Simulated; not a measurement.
# Bi on the Cl site in LiCl: how the atoms around it move

Bi on the Cl site in LiCl, a crystal with space group Fm3̄m: charge state −1, in a supercell of 54 atoms whose total spin moment was set to 1 μB. The atoms were relaxed with PBE.

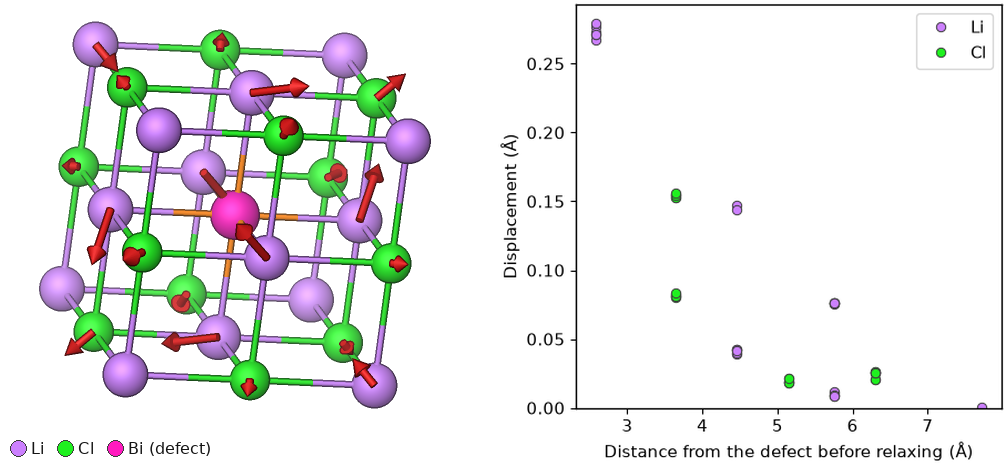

Left: the surroundings of the defect before relaxing, with arrows 5 times as long as the displacements. Right: how far each other atom moves.

The nearest neighbours of the Bi atom are six Li. Their distance from it grows from 2.57 to 2.69 Å on average. Most of their motion is sideways. The largest displacement of another atom is 0.28 Å; beyond 5.5 Å, half the shortest distance between a defect and its periodic image, no atom moves by more than 0.08 Å.

The run (relaxation of atoms, PBE, spin-polarised, Li27BiCl26, 54 atoms, charge -1, k-mesh 1×1×1, cutoff 420 eV) took 76 s on 4 threads of Arm Neoverse V1, shared host.
